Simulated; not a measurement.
Single-point calculation of C$_{3}$H$_{6}$BFS

C$_{3}$H$_{6}$BFS, computed with RKS PBE-d3bjatm/def2-TZVPD.

The geometry comes from this level: PBE0-D4/def2-TZVP.

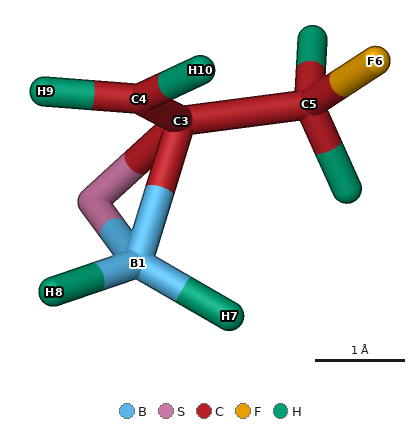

The structure (stick view, seen at a tilt; atoms are numbered from 1 in the order of the input). Bond lengths as drawn: B–C 1.79 Å, B–H 1.19 Å, B–S 1.94 Å, C–C 1.37 to 1.50 Å, C–F 1.38 Å, C–H 1.08 to 1.09 Å and C–S 1.73 Å.

**Summary**

```json
{"quantity": "outcome", "value": "converged"}
{"quantity": "total energy", "value": "−17426.9946 eV"}
{"quantity": "mean-field energy", "value": "−17426.7005 eV"}
{"quantity": "dispersion energy", "value": "−0.2941 eV"}
{"quantity": "SCF solution under orbital rotations", "value": "stable"}
{"quantity": "hardware", "value": "4 threads of Intel Xeon, 15 GiB of memory available, shared host"}
{"quantity": "wall time", "value": "1.9 s (CPU time 6.6 s)"}
{"quantity": "peak memory", "value": "0.53 GiB"}
```

**Input file**
```yaml
crystal:
  periodic: [false, false, false]
  atoms:
    - {symbol: B, position_ang: [-0.051366, -1.049660, -0.994917]}
    - {symbol: S, position_ang: [-0.061661, 0.684677, -1.872163]}
    - {symbol: C, position_ang: [-0.192417, 0.527943, -0.151562]}
    - {symbol: C, position_ang: [-1.196816, -0.253987, 0.354232]}
    - {symbol: C, position_ang: [0.972469, 0.987401, 0.669468]}
    - {symbol: F, position_ang: [0.876504, 0.570081, 1.976221]}
    - {symbol: H, position_ang: [0.996766, -1.476963, -0.617499]}
    - {symbol: H, position_ang: [-0.883859, -1.781333, -1.431381]}
    - {symbol: H, position_ang: [-2.127214, -0.375564, -0.179926]}
    - {symbol: H, position_ang: [-1.143323, -0.582286, 1.385900]}
    - {symbol: H, position_ang: [1.903837, 0.612392, 0.240684]}
    - {symbol: H, position_ang: [0.984081, 2.082198, 0.655044]}
basis:
  gaussian: {orbitals: def2-TZVPD}
hamiltonian: {xc: {name: PBE}, dispersion: d3bjatm}
scf: {lower_state_search: full}
```

Launch command:
```bash
dft run in.yaml --threads 4 --pin off --events-out ev --progress --plain --max-ram 10444MiB
```

**Output**
```
Functional definition: PBE
  name "PBE"
  cite "Perdew, Burke & Ernzerhof, Phys. Rev. Lett. 77, 3865 (1996) doi:10.1103/PhysRevLett.77.3865"
  parent pbe
  parameter kappa = 0.804
  parameter beta = 0.06672455060314922
  exchange = pbe_x(kappa = kappa, mu = beta*pi^2/3)
  correlation = pbe_c(beta = beta)
1483 factors; their error is unknown
mean field evaluation 1: about -17413.0901 eV, gradient 7.4e1 eV
mean field evaluation 2: about -17370.7030 eV, gradient 1.4e2 eV
mean field evaluation 4: about -17426.3089 eV, gradient 1.3e1 eV
mean field evaluation 8: about -17426.7420 eV, gradient 3.0e-1 eV
mean field evaluation 16: about -17426.7005 eV, gradient 1.2e-3 eV
mean field -17426.70045294 eV, -640.4194294036 hartree, gradient 7.3e-5 eV, S^2 0.000000; 0 other end points of the search recorded, 0 dependent functions left out
reference -17426.70052015 eV, -640.4194318736 hartree; 27, 27 occupied and 261, 261 virtual orbitals, 1483 factors
Total energy: -17426.99458017 eV, -640.4302383801 hartree
```
